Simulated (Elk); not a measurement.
# Collinear magnetic orders of GdCl3 with Elk, part 2 of 2

Wanted: the moments of GdCl3 and the energy of each order that was tried.

Elk 11.2.3 (patched build); PBE with U = 6.00 eV on Gd f; all-electron APW+lo, Dirac cores, scalar-relativistic bands.

So far. Step 2 (Order 1, typed as ferro ++): After 23 cycles the largest moment stands at 7.03 μB.

## (3) Start 2: antiferro +-

An opposed order shows whether the pairs that it reverses prefer unlike signs.

File elk.in:

```
tasks
  0

xctype
  20

rgkmax
  7.0

nempty
  8

swidth
  0.001837

reducebf
  0.6

epsengy
  1e-05

maxscl
  100

lmaxi
  3

lmaxo
  10

lmaxapw
  10

spinpol
  .true.

sppath
  './'

avec
  13.91405345562 0.00000000000 0.00000000000
  -6.95702672781 12.04992376225 0.00000000000
  0.00000000000 0.00000000000 7.75732574159

atoms
  2
  'Gd.in'
  2
  0.3333333333 0.6666666667 0.2500000000   0.000000 0.000000 -0.500000
  0.6666666667 0.3333333333 0.7500000000   0.000000 0.000000 0.500000
  'Cl.in'
  6
  0.3900000000 0.3027000000 0.2500000000   0.000000 0.000000 0.000000
  0.0873000000 0.3900000000 0.7500000000   0.000000 0.000000 0.000000
  0.6973000000 0.0873000000 0.2500000000   0.000000 0.000000 0.000000
  0.6100000000 0.6973000000 0.7500000000   0.000000 0.000000 0.000000
  0.9127000000 0.6100000000 0.2500000000   0.000000 0.000000 0.000000
  0.3027000000 0.9127000000 0.7500000000   0.000000 0.000000 0.000000

ngridk
  6 6 6

dft+u
  1 1
  1 3 0.220496 0.000000
```

Started as:

```
OMP_NUM_THREADS=16 elk
```

Numbers of over 12 decimals in the logs are rounded to 6 here.

Output:

```text
Warning(init1): few empty states an atom for a second variation :    8.000000000
 they are its basis, with spin, DFT+U, afieldc (12 by default), in Hartree-Fock and RDMFT; 30 and more for pressures

--- INFO.OUT ---
┌─────────────────────────┐
│ Elk code version 11.2.3 │
└─────────────────────────┘

All units are atomic (Hartree, Bohr, etc.)

┌─────────────────────────────────────────────────┐
│ Ground-state run starting from atomic densities │
└─────────────────────────────────────────────────┘

Lattice vectors :
   13.91405346       0.000000000       0.000000000
  -6.957026728       12.04992376       0.000000000
   0.000000000       0.000000000       7.757325742

Species : 1 (Gd)
 parameters loaded from : Gd.in
 name : gadolinium
 nuclear charge    :   -64.00000000
 electronic charge :    64.00000000
 atomic mass :    286649.2145
 muffin-tin radius :    2.800000000
 number of radial points in muffin-tin :   1393
 inner part over the whole radius :   0.9992705866E-02
 number on inner part of muffin-tin    :    998
 approximate nuclear radius :   0.9600684756E-04
 number of mesh points to nuclear radius :    511
 atomic positions (lattice), magnetic fields (Cartesian) :
  1 :   0.33333333  0.16666667  0.25000000    0.00000000  0.00000000 -0.50000000
  2 :  -0.33333333 -0.16666667 -0.25000000    0.00000000  0.00000000  0.50000000

Species : 2 (Cl)
 parameters loaded from : Cl.in
 name : chlorine
 nuclear charge    :   -17.00000000
 electronic charge :    17.00000000
 atomic mass :    64626.86550
 muffin-tin radius :    2.200000000
 number of radial points in muffin-tin :    793
 inner part over the whole radius :   0.9992010025E-02
 number on inner part of muffin-tin    :    555
 approximate nuclear radius :   0.6305718926E-04
 number of mesh points to nuclear radius :    253
 atomic positions (lattice), magnetic fields (Cartesian) :
  1 :   0.39000000 -0.19730000  0.25000000    0.00000000  0.00000000  0.00000000
  2 :   0.08730000 -0.11000000 -0.25000000    0.00000000  0.00000000  0.00000000
  3 :  -0.30270000 -0.41270000  0.25000000    0.00000000  0.00000000  0.00000000
  4 :  -0.39000000  0.19730000 -0.25000000    0.00000000  0.00000000  0.00000000
  5 :  -0.08730000  0.11000000  0.25000000    0.00000000  0.00000000  0.00000000
  6 :   0.30270000  0.41270000 -0.25000000    0.00000000  0.00000000  0.00000000

Total number of atoms per unit cell :    8
Total muffin-tin volume :    451.5180738
 ratio of muffin-tin to unit cell volume :   0.3471563744

Spin treatment :
 spin-polarised
 global magnetic field (Cartesian) :    0.000000000       0.000000000       0.000000000
 collinear magnetisation in z-direction

Number of Bravais lattice symmetries :   24
Number of crystal symmetries         :   12
Crystal has inversion symmetry
Real symmetric eigensolver will be used

k-point grid :      6     6     6
k-point offset :    0.000000000       0.000000000       0.000000000
k-point set is reduced with full crystal symmetry group
Total number of k-points :       32

Muffin-tin radius times maximum |G+k| :    7.000000000
 using average radius
Maximum |G+k| for APW functions       :    2.978723404
Maximum (1/2)|G+k|²                   :    4.436396560
Maximum |G| for potential and density :    12.00000000
Constant for pseudocharge density :    8
 order of it for each species :   15  15
 order of it for pair densities of each species (exact exchange by exxq0 0: 19) :   14   8
Radial integration step length :    1

G-vector grid sizes :     54    54    30
Number of G-vectors :    37973

Maximum angular momentum used for
 APW functions            :   10
 outer part of muffin-tin :   10
 inner part of muffin-tin :    3

Number of empty states         :     64
Total number of valence states :    208
Total number of core states    :    152

Third-order local-orbitals added for an l without core states : T
Total number of local-orbitals :     98

Exchange-correlation functional :     20     0     0
 Perdew-Burke-Ernzerhof, Phys. Rev. Lett. 77, 3865 (1996)
 gradient requirement :    1
 generalised gradient approximation (GGA)

DFT+U calculation
 fully localised limit (FLL)
 see Phys. Rev. B 52, R5467 (1995)
 species : 1 (Gd), l = 3, U =   0.22049600, J =   0.00000000

Smearing type :    3
 Fermi-Dirac
Smearing width :   0.1837000000E-02
Effective electronic temperature (K) :    580.0787206

Mixing type :    3
 Broyden mixing, J. Phys. A: Math. Gen. 17, L317 (1984)

Kohn-Sham potential initialised from atomic data

┌──────────────────────────────┐
│ Self-consistent loop started │
└──────────────────────────────┘

┌─────────────────┐
│ Loop number : 1 │
└─────────────────┘

Energies :
 Fermi                       :    -0.20448289189716E-01
 sum of occupied eigenvalues :     -15498.058705618
 electron kinetic            :      27384.221340575
 core electron kinetic       :      26848.529202404
 Coulomb                     :     -52046.679830293
 Coulomb potential           :     -41990.469739703
 nuclear-nuclear             :     -1956.4565175052
 electron-nuclear            :     -58226.132308473
 Hartree                     :      8135.9089956857
 Madelung                    :     -31051.444960441
 xc potential                :     -890.66037704145
 xc effective B-field        :     -1.341849
 external B-field            :      0.000000
 exchange                    :     -658.78063780462
 correlation                 :     -11.318710608141
 DFT+U                       :      1.535310
 electron entropic           :    -0.44298830076039E-11
 total energy                :     -25331.022528183
 (external B-field energy excluded from total)

Density of states at Fermi energy :   0.5396346250E-07
 (states/Hartree/unit cell)

Estimated indirect band gap :   0.9386740206E-01
 from k-point 4 to k-point 25
Estimated direct band gap   :   0.9768406463E-01
 at k-point 4

Charges :
 core                        :    152.0000000
 valence                     :    78.00000000
 interstitial                :    12.02822328
 muffin-tins (core leakage)
  species : 1 (Gd)
   atom 1                    :    61.68939892     (  0.9778495013E-05)
   atom 2                    :    61.68939892     (  0.9778495013E-05)
  species : 2 (Cl)
   atom 1                    :    15.76549648     (  0.1492226571E-04)
   atom 2                    :    15.76549648     (  0.1492226571E-04)
   atom 3                    :    15.76549648     (  0.1492226571E-04)
   atom 4                    :    15.76549648     (  0.1492226571E-04)
   atom 5                    :    15.76549648     (  0.1492226571E-04)
   atom 6                    :    15.76549648     (  0.1492226571E-04)
 total in muffin-tins        :    217.9717767
 total calculated charge     :    229.9998797
 total charge                :    230.0000000
 error                       :   0.1202652458E-03

Moments :
 interstitial                :  -0.3280696540E-12
 muffin-tins
  species : 1 (Gd)
   atom 1                    :    6.960534135
   atom 2                    :   -6.960534135
  species : 2 (Cl)
   atom 1                    :   0.2101630074E-02
   atom 2                    :  -0.2101630074E-02
   atom 3                    :   0.2101630074E-02
   atom 4                    :  -0.2101630074E-02
   atom 5                    :   0.2101630074E-02
   atom 6                    :  -0.2101630074E-02
 total in muffin-tins        :    0.000000000
 total moment                :  -0.3280696540E-12

[... earlier loops left out ...]

┌──────────────────┐
│ Loop number : 23 │
└──────────────────┘

Energies :
 Fermi                       :     0.116453
 sum of occupied eigenvalues :     -15474.487292706
 electron kinetic            :      27384.651179674
 core electron kinetic       :      26847.815092048
 Coulomb                     :     -52046.865413872
 Coulomb potential           :     -41985.619961639
 nuclear-nuclear             :     -1956.4565175052
 electron-nuclear            :     -58230.943399798
 Hartree                     :      8140.5345034315
 Madelung                    :     -31054.055433052
 xc potential                :     -872.14980686289
 xc effective B-field        :     -1.368704
 external B-field            :      0.000000
 exchange                    :     -658.74956802809
 correlation                 :     -11.320091137780
 DFT+U                       :      1.542075
 electron entropic           :    -0.43911162909957E-11
 total energy                :     -25330.741818640
 (external B-field energy excluded from total)

Density of states at Fermi energy :   0.5368099819E-07
 (states/Hartree/unit cell)

Estimated indirect band gap :   0.1524064663
 from k-point 4 to k-point 1
Estimated direct band gap   :   0.1535563795
 at k-point 1

Charges :
 core                        :    152.0000000
 valence                     :    78.00000000
 interstitial                :    12.11855899
 muffin-tins (core leakage)
  species : 1 (Gd)
   atom 1                    :    61.82515729     (  0.9520978843E-05)
   atom 2                    :    61.82515729     (  0.9520978843E-05)
  species : 2 (Cl)
   atom 1                    :    15.70518774     (  0.1517698719E-04)
   atom 2                    :    15.70518774     (  0.1517698719E-04)
   atom 3                    :    15.70518774     (  0.1517698719E-04)
   atom 4                    :    15.70518774     (  0.1517698719E-04)
   atom 5                    :    15.70518774     (  0.1517698719E-04)
   atom 6                    :    15.70518774     (  0.1517698719E-04)
 total in muffin-tins        :    217.8814410
 total calculated charge     :    229.9998785
 total charge                :    230.0000000
 error                       :   0.1215230652E-03

Moments :
 interstitial                :  -0.1990943542E-12
 muffin-tins
  species : 1 (Gd)
   atom 1                    :    7.034588298
   atom 2                    :   -7.034588298
  species : 2 (Cl)
   atom 1                    :   0.9091473792E-02
   atom 2                    :  -0.9091473792E-02
   atom 3                    :   0.9091473792E-02
   atom 4                    :  -0.9091473792E-02
   atom 5                    :   0.9091473792E-02
   atom 6                    :  -0.9091473792E-02
 total in muffin-tins        :    0.000000000
 total moment                :  -0.1990943542E-12

┌──────────────────────────────┐
│ Self-consistent loop stopped │
└──────────────────────────────┘

Wrote STATE.OUT
```

It took 7.6 min on 16 threads of Arm Neoverse V2, shared host; peak memory 3.5 GiB; 1.7 h of CPU time.

Spin moment in the muffin-tin sphere by atom:

| atom | spin moment in the muffin-tin sphere (μB) |
| --- | --- |
| Gd1 | 7.03 |
| Gd2 | -7.03 |
| Cl3 | 0.01 |
| Cl4 | -0.01 |
| Cl5 | 0.01 |
| Cl6 | -0.01 |
| Cl7 | 0.01 |
| Cl8 | -0.01 |

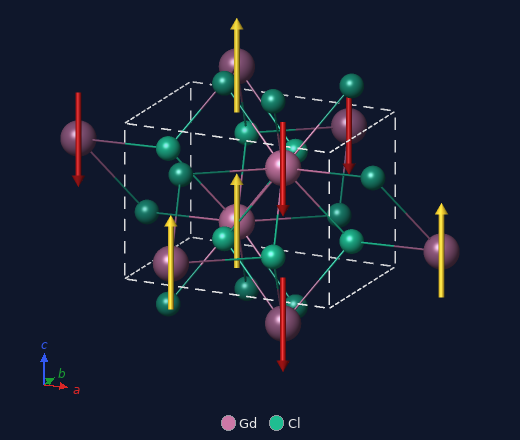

Spin moment in the muffin-tin sphere as arrows, the longest 7.03 μB. Up and down stand for the sign. Arrows give size and sign along the axis of quantisation, drawn up and down the page. The two directions have two colours. Some periodic images of atoms are drawn too.

Numbers from this step:

```
density of states at the Fermi level : 1.97e-9 states/eV/cell
moment between the spheres           : 0 μB
magnetization                        : 0 μB
final state                          : antiferromagnetic
```

It lies 0.287 meV a seeded atom over the first start, and its largest moment is 7.03 μB against 7.03 μB.

## (4) Order 3, typed as no spin polarisation

A run without seeds gives the energy of the state without moments.

elk.in, as its differences from that of step 3:

```diff
@@ -14,5 +14,2 @@
   0.001837
-
-reducebf
-  0.6
 
@@ -33,5 +30,2 @@
 
-spinpol
-  .true.
-
 sppath
@@ -48,4 +42,4 @@
   2
-  0.3333333333 0.6666666667 0.2500000000   0.000000 0.000000 -0.500000
-  0.6666666667 0.3333333333 0.7500000000   0.000000 0.000000 0.500000
+  0.3333333333 0.6666666667 0.2500000000   0.000000 0.000000 0.000000
+  0.6666666667 0.3333333333 0.7500000000   0.000000 0.000000 0.000000
   'Cl.in'
```

Started as:

```
OMP_NUM_THREADS=16 elk
```

Output:

```text
Warning(init1): few empty states an atom for a second variation :    8.000000000
 they are its basis, with spin, DFT+U, afieldc (12 by default), in Hartree-Fock and RDMFT; 30 and more for pressures
Warning(gndstate): failed to reach self-consistency after 100 loops

--- INFO.OUT ---
┌─────────────────────────┐
│ Elk code version 11.2.3 │
└─────────────────────────┘

All units are atomic (Hartree, Bohr, etc.)

┌─────────────────────────────────────────────────┐
│ Ground-state run starting from atomic densities │
[...]
atom 2                    :    15.69488523     (  0.1515790899E-04)
   atom 3                    :    15.69488523     (  0.1515790899E-04)
   atom 4                    :    15.69488523     (  0.1515790899E-04)
   atom 5                    :    15.69488523     (  0.1515790899E-04)
   atom 6                    :    15.69488523     (  0.1515790899E-04)
 total in muffin-tins        :    217.9557009
 total calculated charge     :    229.9998768
 total charge                :    230.0000000
[...]
┌──────────────────────────────┐
│ Self-consistent loop stopped │
└──────────────────────────────┘

Wrote STATE.OUT

[key lines of the parts left out:]
total energy                :     -25329.937079675
```

The job ended after 11 min (16 threads; peak memory 2.9 GiB).

The run stopped without converging, so none of its numbers is a property of the system.

A smaller mixing step or another start is the usual next try.

After 100 loops the RMS change of the potential stands at 3e-04 Ha, and it does not fall steadily.

## (5) The states side by side

These are free energies at a smearing of 0.05 eV, so its entropy term is in the differences. They are divided by the number of seeded atoms, so that cells of unlike size compare.

Orders:

| start | final state | typed order kept | energy over the lowest (meV a seeded atom) | largest sphere moment (μB) | net moment (μB a primitive cell) | DOS at the Fermi level (states/eV a primitive cell) | mesh matched | CPU time (s) |
| --- | --- | --- | --- | --- | --- | --- | --- | --- |
| ferro ++ | ferromagnetic | yes | 0 | 7.034 | 14 | 0 | yes | 6296 |
| antiferro +- | antiferromagnetic | yes | 0.2867 | 7.035 | 0 | 0 | yes | 6261 |

## (6) Outcome

* lowest state found: ferromagnetic (typed ferro ++)
* largest site moment: 7.03 μB
* next state: antiferromagnetic, 0.287 meV a seeded atom higher

The lowest state found is ferromagnetic, reached from the start ferro ++, with moments up to 7.03 μB. The two lowest states lie so close that the mesh, the functional or spin–orbit coupling could swap them. 1 start gave no converged result and is missing from the ranking; the run without spin is the one. This is the lowest of 2 finished starts, no proof of the ground state. The f shell is half filled, so the spin-only picture is fair.

[Logs and program files are shortened in this print: banners, set-up blocks, solver, clock and traceback lines can be left out without a mark of their own.]

[Logs are printed without paths, hosts, clocks, repeated set-up lines and the standing remarks that a program may print on its own settings, such as how far it seeks lower states.]

[Hosts, paths, dates, database ids (printed as entryN), source tags and the programs' standing remarks are cut or masked in the printed files.]

[Where a cell is said to come from a database of computed structures, the database is the Materials Project.]
